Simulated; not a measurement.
# Trilayer PtTeSe: surface electronic structure, part 2 of 3

How far below the vacuum do the levels of trilayer PtTeSe lie, and where along the normal do they sit?

DFT, PBEsol, plane-wave PAW, default files, scalar-relativistic (the session's first sound run).

So far, work function, upper face (eV): step 3 (relaxing the atoms) 4.21.

### 4. Layer-resolved bands, DOS and potential

The main run: bands along the zone's path, each state's share in the top and middle regions, the DOS and the planar potential.

input.yaml

```yaml
crystal:
  lattice:
    - [3.907667407, 3.0e-10, 0.0]
    - [-1.9538337037, 3.3841392439, 0.0]
    - [0.0, 0.0, 28.3438341253]
  atoms:
    - { symbol: Te, position: [0.0, 0.0, 0.7136556502] }
    - { symbol: Pt, position: [0.3333333333, 0.6666666667, 0.6648052992] }
    - { symbol: Se, position: [0.6666666667, 0.3333333333, 0.6219726448] }
    - { symbol: Te, position: [0.0, 0.0, 0.5454676371] }
    - { symbol: Pt, position: [0.3333333333, 0.6666666667, 0.4975552201] }
    - { symbol: Se, position: [0.6666666667, 0.3333333333, 0.4547878769] }
    - { symbol: Te, position: [0.0, 0.0, 0.3775978571] }
    - { symbol: Pt, position: [0.3333333333, 0.6666666667, 0.3306665243] }
    - { symbol: Se, position: [0.6666666667, 0.3333333333, 0.2871180094] }
kpoints:
  mp_grid: { grid: [12, 12, 1] }
scf:
  occupations: { method: fermi_dirac, width: 0.05 }
  n_extra_bands: 12
hamiltonian:
  xc: pbesol
  pseudopotentials: { kind: paw }
output:
  forces: true
  write_potential: true
  volumetric_format: []
  dos:
    projected: true
    de: 0.05
    e_range: [-30, 12]
    method: { smearing: { sigma: 0.15, scheme: gaussian } }
  eigenstates:
    kpoints:
      - [0.33333333, 0.33333333, 0.0]
      - [0.31666667, 0.31666667, 0.0]
      - [0.3, 0.3, 0.0]
      - [0.28333333, 0.28333333, 0.0]
      - [0.26666667, 0.26666667, 0.0]
      - [0.25, 0.25, 0.0]
      # [... 40 more points ...]
      - [0.36666667, 0.26666667, 0.0]
      - [0.35, 0.3, 0.0]
    e_range: [-8.0, 4.0]
    unfold:
      supercell_matrix: [[1, 0, 0], [0, 1, 0], [0, 0, 1]]
      layers:
        axis: 3
        edges: [0.145994, 0.356165, 0.43012, 0.570654, 0.643389, 0.854779]
efield:
  axis: 3
  dipole_correction: true
```

On the command line:

```sh
$ dft run input.yaml --threads 4 --pin off --max-ram 14336MiB --backend cpu --events-out ev --progress --plain --runs-dir out
```

Numbers of over 12 decimals in the logs are rounded to 6 here.

What it wrote:

```text
[...]
Crystal: 9 atoms, lattice volume = 374.821 Å³
Basis set: ecut = 420 eV, 7427 PW (Γ), exchange–correlation on 54×54×384 points (8 copies of the dense FFT grid, shifted against one another)
Bands: 87, of which v1, the nominal top of the filled ones, is band 75 counted from 1 (74 counted from 0)
Symmetry: 6 space group operations
[...]
k-points: 19 of 144 (time reversal used)
[...]
SCF iter   1: F=—  HF=-74131.881782 eV  |F-HF|=—  |Δ(HF+E_count)|=         —  Δρ=4.23e-3  dr2=1.60e-1  ethr=1.77e-3  p=0.070 e·Å  D=3.40e-2 V/Å  ΔV_dip=-0.96 eV  dr2_dipole=4.05e-2  V_vac-E_F(+/−)=4.29/5.25 eV  ⟨swp⟩=8.6  Hψ=6897  notcnv=0  defer=15
[...]
SCF iter   8: F=-74131.855227 eV  HF=-74131.855227 eV  |F-HF|=1.11e-8  |Δ(HF+E_count)|=   3.39e-7  Δρ=3.06e-6  dr2=7.06e-8  ethr=6.67e-11  p=0.071 e·Å  D=3.44e-2 V/Å  ΔV_dip=-0.97 eV  dr2_dipole=1.97e-9  V_vac-E_F(+/−)=4.21/5.18 eV  ⟨swp⟩=19.7  Hψ=13457  notcnv=0
SCF 1 converged in 8 iterations: F = -74131.855227 eV  dr2 = 7.06e-8
[...]
efield: sawtooth ramp at fractional position 0.9504 (kept from the solve that this one continues, or follows in the run), width 0.1000; the density the first Hamiltonian is built on has a dipole p = 0.071 e·Å; the dipole correction subtracts the counter field D = 3.44e-2 V/Å, which shifts the + side's vacuum level by -0.97 eV against the − side's; the planar-averaged density in the ramp window peaks in size at 4.0e-6 e/Å³
[...]
SCF converged after 8 iterations
Free energy (F): -74131.855227 eV
[...]
Internal energy: -74131.831783 eV  (E = F + TS)
E sigma→0 (E₀):  -74131.843505 eV
Entropy (-TS):   -0.023444 eV (-2.605 meV/atom)
Fermi energy:    4.995264 eV
Dipole field:    D = 0.034312 V/Å  (p = 0.071073 e·Å, saw-weighted, corrected)
Work function:   Φ+ = 4.2078 eV   Φ− = 5.1803 eV
[...]
--- Forces (eV/Å), atoms counted from 1 ---
  atom   1  Te     0.00000000    -0.00000000     0.13203424
  atom   2  Pt    -0.00000000     0.00000000     0.10062348
  atom   3  Se    -0.00000000     0.00000000     0.06062909
  atom   4  Te     0.00000000     0.00000000     0.01545545
  atom   5  Pt     0.00000000    -0.00000000    -0.00935674
  atom   6  Se    -0.00000000    -0.00000000    -0.00451853
  atom   7  Te     0.00000000    -0.00000000    -0.09157185
  atom   8  Pt     0.00000000    -0.00000000    -0.10572032
  atom   9  Se     0.00000000    -0.00000000    -0.09758388
  max |Σ_I F_I| component: 9.06e-6 eV/Å
--- Band table (eV; the first three rows and the last of 19) ---
  k-point 0: bands = [... 71 lower, 4.3468, 4.3468, 4.4588, 5.6534, 6.2212, 6.2212, 6.8858, 6.8858, ... 8 higher]
  k-point 1: bands = [... 71 lower, 4.2249, 4.3282, 4.9158, 5.3533, 6.0758, 6.1945, 6.4358, 6.7997, ... 8 higher]
  k-point 2: bands = [... 71 lower, 4.1616, 4.2053, 4.3287, 5.0334, 5.8363, 5.8456, 6.0357, 6.6369, ... 8 higher]
  k-point 18: bands = [... 71 lower, 2.7850, 2.9154, 3.1717, 3.3535, 4.7017, 5.5479, 5.8515, 6.4767, ... 8 higher]
```

It took 72 s on 4 threads of Arm Neoverse V2, shared host; peak memory 1.7 GiB; 4.7 min of CPU time.

This step gave:

```yaml
free_energy: -74131.8552 eV
energy_at_zero_smearing: -74131.8435 eV
zero_of_energy: Fermi level
share_of_occupied_states_in_no_projected_shell: 0.0111 of the occupied states in the window
dos_at_the_fermi_level: 2.955 states/eV/cell
```

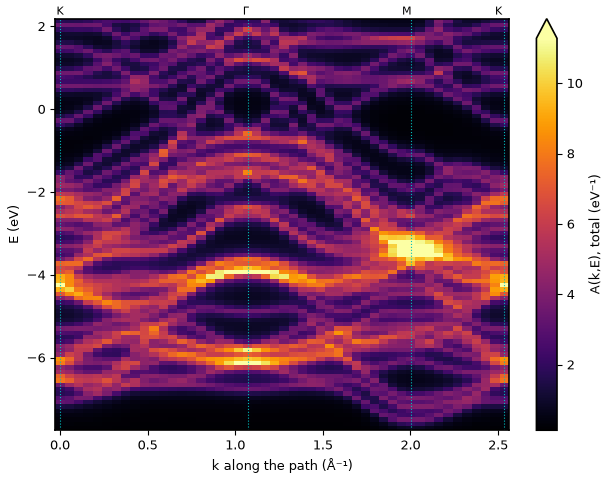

A(k,E), total over k along the path and E. Zero: Fermi level.

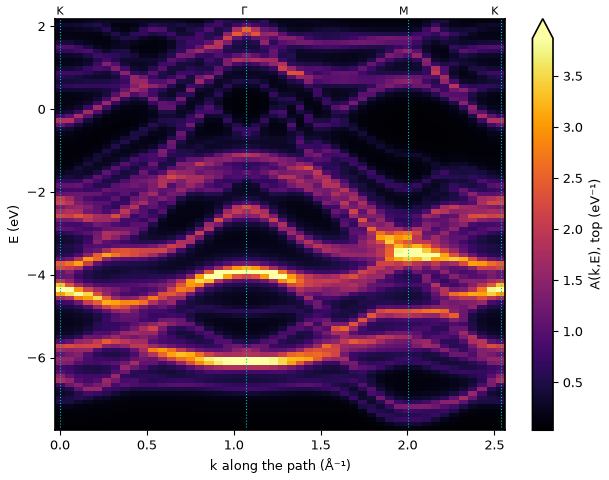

A(k,E), top over k along the path and E. Zero: Fermi level.

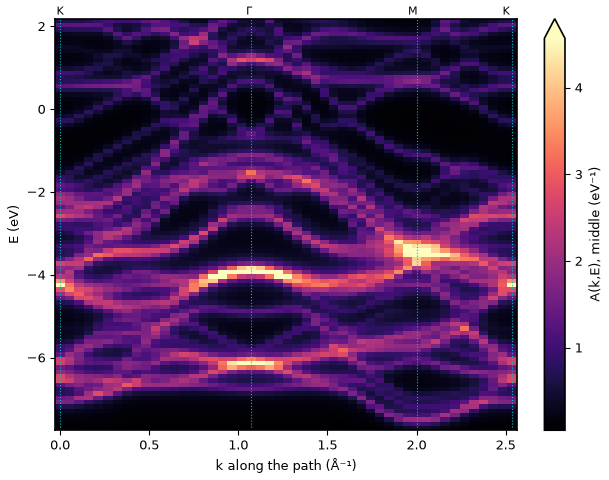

A(k,E), middle over k along the path and E. Zero: Fermi level.

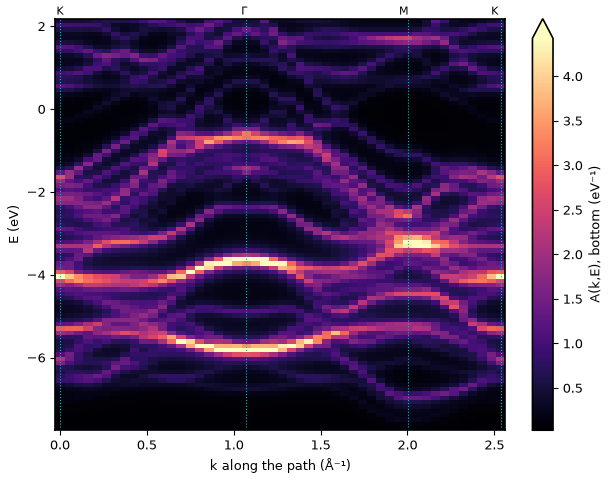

A(k,E), bottom over k along the path and E. Zero: Fermi level.

Peaks of A(k,E) at the labelled points: for each region the eleven nearest the zero at most, each over 6 % of that point's highest, and the highest may be left out; weight and spread sum the levels within three half widths or 0.3 eV, so near peaks share levels. Peaks of the spectral function, the first 40 of 109 rows:

```
point  weight on  E (eV)  A (1/eV)  weight near the peak  rms spread of levels (eV)
    K      total   -2.88      4.41                     2                      0.143
    K      total   -2.56     6.723                     2                       0.04
    K      total    -2.2      8.47                     3                      0.065
    K      total   -1.82     4.992                     3                       0.18
    K      total   -1.66     4.527                     2                      0.091
    K      total    -0.3     3.366                     1                          0
    K      total    0.56     3.654                     2                      0.152
    K      total    0.86     3.673                     1                          0
    K      total    1.48     3.484                     1                          0
    K      total    2.02     3.486                     1                          0
    K        top   -3.34     0.469                 0.056                          0
    K        top   -2.88      1.05                 0.542                       0.14
    K        top   -2.56     2.206                  0.69                      0.039
    K        top   -2.22     2.509                 0.754                      0.042
    K        top   -1.82     1.078                  0.36                       0.12
    K        top    -0.3     1.876                 0.579                          0
    K        top    0.56     0.597                 0.372                      0.149
    K        top    0.86     0.807                 0.223                          0
    K        top    1.48     0.999                 0.298                          0
    K        top    2.02     0.327                  0.08                          0
    K     middle   -3.32     0.947                 0.197                          0
    K     middle   -2.56     2.762                 0.898                      0.039
    K     middle    -2.2     2.268                 0.857                       0.07
    K     middle   -1.82     1.365                 0.817                      0.168
    K     middle    -0.3     0.769                 0.224                          0
    K     middle    0.56     1.259                 0.639                      0.151
    K     middle    0.86     1.048                 0.283                          0
    K     middle    1.48     0.388                  0.09                          0
    K     middle    2.02     1.296                  0.38                          0
    K     bottom   -4.02     4.566                 1.943                      0.134
    K     bottom   -3.32     2.118                 0.589                          0
    K     bottom   -2.88     1.277                 0.408                      0.118
    K     bottom   -2.58     0.752                 0.141                      0.038
    K     bottom    -2.2     2.143                 0.763                      0.063
    K     bottom   -1.64     2.763                 1.023                      0.078
    K     bottom    0.56     1.191                 0.593                       0.15
    K     bottom    0.86     0.968                 0.255                          0
    K     bottom    1.48     1.238                 0.364                          0
    K     bottom    2.02     0.983                 0.284                          0
    Γ      total   -3.66     8.207                     6                      0.125
```

The DOS has structure finer than the step of the table below, so its rows give means over 2 eV, whole bins alone (the curve runs from -17.1 to 4.33 eV). Peaks (eV: height): total -12.0: 10.6, -5.6: 11.7, -4.1: 14.3, -3.4: 12.4; Pt 5d -5.6: 6.08, -4.1: 9.85, -3.5: 9.77, 1.0: 1.61; Se 4p -6.6: 2.29, -5.6: 2.61, -4.2: 2.18, -1.7: 3.14; Te 5p -6.6: 2.34, -1.7: 2.60, 1.0: 2.41, 1.8: 2.49; Te 5s -12.0: 8.00.

* holds the states left over by the projection beside any projected weight of its own. DOS against E, zero at the Fermi level; means over each step; 7 of 9 lines; values in states/eV/cell:

```
E (eV)   total   Pt 5d   Se 4p    Te 5p    Te 5s   Pt 6s    Se 4s
   -16  0.0965  5.0e-4  6.8e-4  0.00216   0.0173  0.0258   0.0499
   -14    2.77   0.113  0.0311   0.0995    0.182   0.258     2.08
   -12    3.13   0.252  0.0972   0.0394     2.20   0.113    0.417
   -10       0       0       0        0        0       0        0
    -8   0.551   0.101   0.168    0.172  0.00909  0.0923  0.00547
    -6    8.10    3.50    2.04     1.91    0.122   0.365   0.0912
    -4    9.98    6.71    1.36     1.23    0.157   0.279    0.122
    -2    7.05    2.42    2.22     1.99    0.100  0.0909   0.0622
     0    3.56   0.829    1.16     1.27   0.0698  0.0383   0.0615
     2    3.77   0.836    1.15     1.48   0.0427  0.0543   0.0342
```

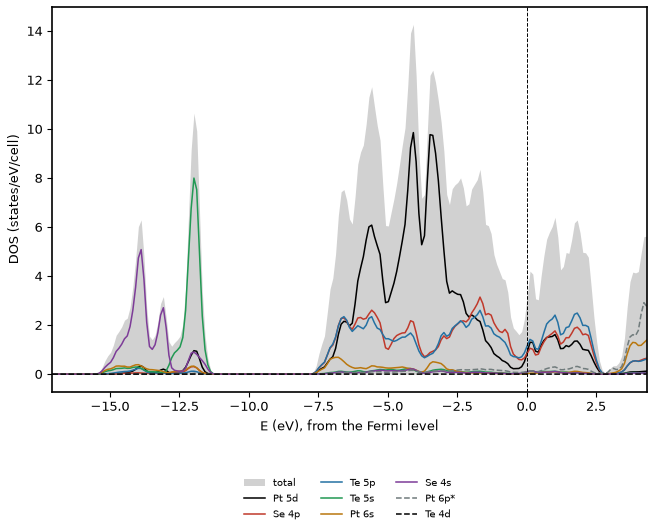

DOS, plotted against E.

Sums over each group's atoms; a table of it gives point samples, which can step over narrow peaks. The DOS of the group by E, zero at the Fermi level; 7 of 16 lines; values in states/eV:

```
E (eV)  other layers: Se 4p  layer 2: Pt 5d  middle: Pt 5d  other layers: Pt 5d  other layers: Te 5p  layer 1: Te 5p  layer 3: Se 4p
   -16                    0               0              0                    0                    0               0               0
   -14               0.0330           0.131          0.112               0.0101                0.183          0.0307          0.0164
   -12                0.181           0.301          0.242                0.309               0.0693          0.0430           0.109
   -10                    0               0              0                    0                    0               0               0
    -8               1.1e-4          3.2e-5         7.1e-5               9.2e-6               1.5e-4          3.6e-5          6.5e-5
    -6                 1.14            2.05           1.48                0.664                 1.21           0.729            1.16
    -4                 1.41            2.22           2.99                 3.63                 1.07           0.250           0.388
    -2                 1.63           0.803          0.725                0.832                 1.34           0.815           0.797
     0                0.541           0.376          0.279                0.116                0.496           0.566           0.250
     2                 1.28           0.193          0.423                0.480                 1.81           0.308           0.413
     4                0.299          0.0400         0.0347               0.0201                0.283           0.251           0.244
```

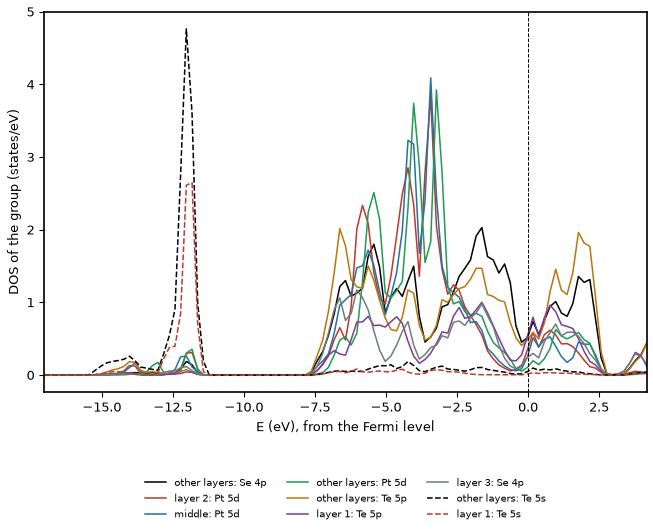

DOS of the group, plotted against E.

This run's widths, added to any smearing of the DOS itself: Gaussian 0.15 eV, Lorentzian 0.2 eV plus 0.05 an eV of depth. Table of intensity by binding energy, zero at the Fermi level; values in % of the maximum within 13 eV:

```
binding energy (eV)  21.2 eV  40.8 eV  1486.7 eV  5414.7 eV  9251.7 eV
                  0     16.0     6.61       8.79       8.60       9.17
                  2     80.1     37.2       49.3       48.2       49.7
                  4     92.7     83.5       93.0       94.5       95.0
                  6     87.4     58.5       63.0       61.0       62.3
                  8     6.72     3.53       4.92       5.17       5.86
                 10     1.48     1.27       2.71       3.62       5.08
                 12        -     7.04       27.5       42.6       66.3
                 14        -     3.20       18.8       28.4       42.5
                 16        -    0.464       2.15       3.20       4.77
```

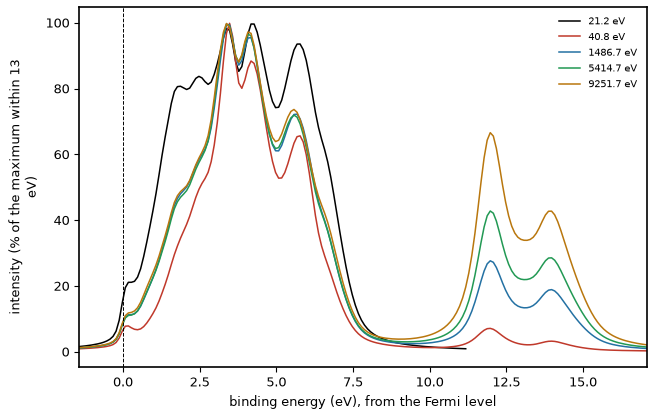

Intensity against binding energy.

Maxima picked by a test of local sharpness, so broad peaks and shoulders can be missing; peaks within 0.45 eV of a curve's cut are left out. Valence peaks, by row:

```
photon energy (eV)  binding energy (eV)  height (% of the maximum within 13 eV)  main shell  its share (%)
              21.2                 5.75                                   93.76       Pt 5d          45.38
              21.2                  4.2                                     100       Pt 5d          62.33
              21.2                  3.4                                   98.59       Pt 5d          70.32
              21.2                  2.5                                   83.72       Pt 5d          38.57
              21.2                 1.85                                   80.77       Te 5p          38.81
              40.8                11.95                                   7.134       Pt 5d          66.36
              40.8                 5.75                                   65.81       Pt 5d          93.26
              40.8                  4.2                                   88.55       Pt 5d           96.3
              40.8                 3.45                                     100       Pt 5d          97.44
              40.8                 0.15                                   7.968       Pt 5d          79.25
              1487                13.95                                   18.92       Se 4s          74.94
              1487                   12                                    27.7       Te 5s          67.35
              1487                 5.65                                   72.39       Pt 5d          74.81
              1487                 4.15                                    95.9       Pt 5d          84.87
              1487                  3.4                                     100       Pt 5d          88.45
              5415                13.95                                   28.64       Se 4s          76.83
              5415                   12                                   42.88       Te 5s          73.11
              5415                  5.6                                   71.96       Pt 5d             75
              5415                  4.1                                   96.88       Pt 5d          84.83
              5415                  3.4                                     100       Pt 5d          87.72
              9252                13.95                                   42.88       Se 4s          77.59
              9252                   12                                   66.74       Te 5s          77.38
              9252                 5.55                                   73.67       Pt 5d          70.51
              9252                  4.1                                   97.55       Pt 5d          81.25
              9252                  3.4                                     100       Pt 5d           84.3
```

The planar mean, electrostatic potential oscillates, so the rows of the table below give means over windows of 2.5 Å about each position, cut where the curve ends. Its maxima inside the range that stand out by 2 % of the span (Å: eV): 2.8: 5.18, 10.8: -0.0107, 11.8: 0.464, 15.5: -0.125, 16.7: 0.208, 20.2: -0.0556. Its minima: 9.4: -12.2, 11.2: -2.58, 14.2: -12.4, 16.1: -2.81, 18.9: -12.3, 20.8: -2.63.

From the Fermi level. Planar mean, electrostatic potential against z; means over each step:

```
z (Å)  planar mean, electrostatic potential (eV)
  0.0                                       4.91
  2.5                                       5.18
  5.0                                       5.16
  7.5                                     0.0676
 10.0                                      -6.81
 12.5                                      -3.42
 15.0                                      -6.24
 17.5                                      -4.52
 20.0                                      -4.94
 22.5                                       3.72
 25.0                                       4.21
 27.5                                       4.35
```

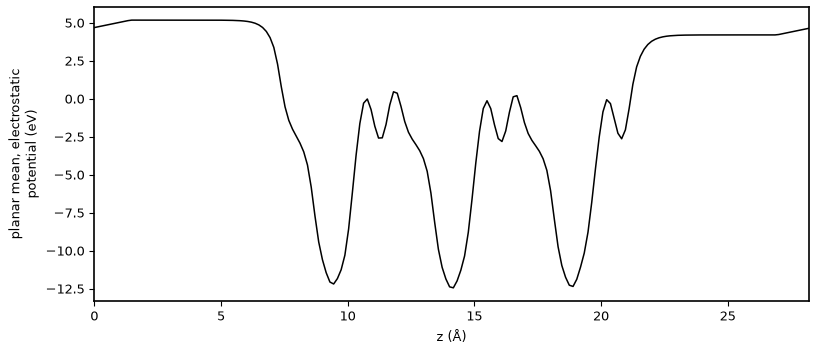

Planar mean, electrostatic potential, plotted against z.

Shapes are the site's partial DOS without matrix elements, which overweights lines from ligand s bands. The intensity by emission energy less the core level's binding energy, zero at the Fermi level; read off at these points; values in % of the unpolarised maximum:

```
emission energy less the core level's binding energy (eV)  Pt L-beta5  Se K-beta valence  Se K-beta valence, E along x  Se K-beta valence, E along y  Se K-beta valence, E along z  Se L3-N1
                                                    -16.0        7.77               3.36                          3.24                          3.24                          3.59      22.8
                                                    -14.0        11.6               5.89                          5.39                          5.39                          6.88      98.6
                                                    -12.0        16.9               9.47                          8.86                          8.86                          10.7      43.3
                                                    -10.0        25.8               13.8                          14.1                          14.1                          13.3      9.68
                                                     -8.0        46.1               36.8                          38.6                          38.6                          33.1      4.75
                                                     -6.0        80.1               86.9                          92.9                          92.9                          74.9      7.46
                                                     -5.4        89.4               92.1                          97.6                          97.6                          81.1      8.74
                                                     -4.0       100.0               91.3                          92.5                          92.5                          88.8      8.90
                                                     -2.0        78.1               99.9                          95.5                          95.5                           108      5.38
                                                      0.0        43.6               50.9                          44.5                          44.5                          62.6      2.23
```

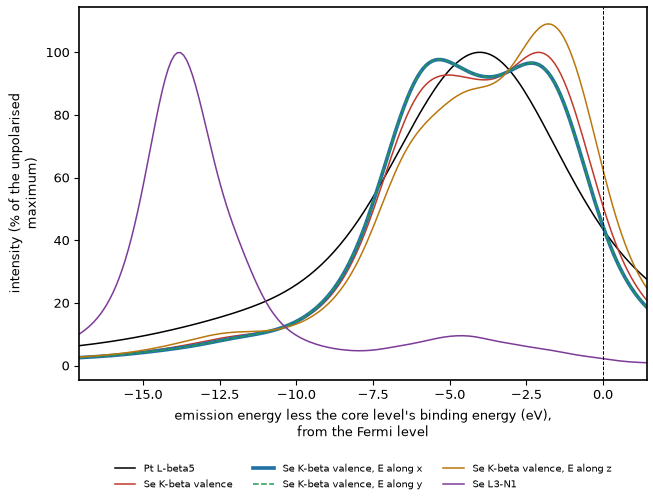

Intensity against emission energy less the core level's binding energy.

(Part 2 of 3 ends here.)

[Logs are printed without paths, hosts, clocks, repeated set-up lines and the standing remarks that a program may print on its own settings, such as how far it seeks lower states.]

[Hosts, paths, dates, database ids (printed as entryN), source tags and the programs' standing remarks are cut or masked in the printed files.]

[Maps of the electrostatic potential energy from the program leave out the sawtooth potential of an applied field or a dipole correction, so their vacuum need not be flat; work functions include it.]
